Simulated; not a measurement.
# The two refractive indices of LiTaO₃

LiTaO₃ (space group R3c, No. 161); a = 5.154 Å and c = 13.783 Å. The program computed the response with PBEsol and spin–orbit coupling, from independent transitions between the bands, on a mesh of 6 × 6 × 6 k-points with the bands interpolated in between.

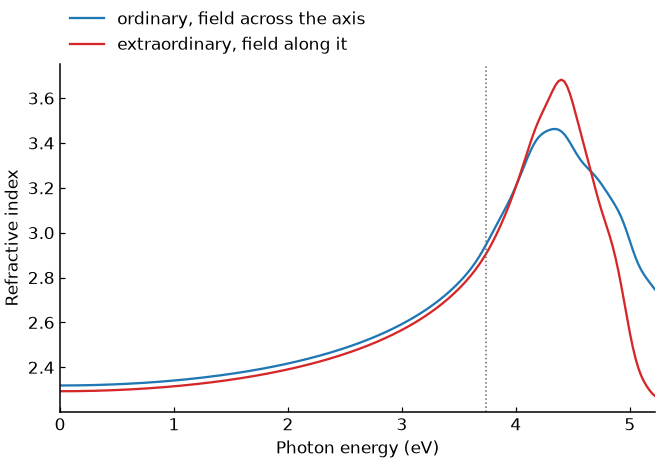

```
photon energy (eV)  ordinary  extraordinary  difference
                 0     2.319          2.293      −0.026
                 1     2.341          2.315      −0.026
                 2     2.417          2.391      −0.026
                 3     2.592          2.566      −0.026
```

In this calculation the crystal is optically negative below the gap: light polarised along the optic axis sees the lower index, and the difference far below the gap is −0.026. At 3.6 eV, just below the smallest vertical gap of 3.74 eV, it is −0.030. The dotted line marks that gap. Local fields are left out. They act differently on the two directions and can change the difference.

Excitons, which would raise the index near the gap, are left out. Since PBEsol tends to underestimate gaps, a measured index is probably lower.

Measured cost: 1.7 min on 16 threads of Arm Neoverse V2, shared host (SCF, optical response and bands, PBEsol, spin-orbit, LiTaO3, 10 atoms, k-mesh 5×5×5, cutoff 420 eV, dense mesh 6×6×6).
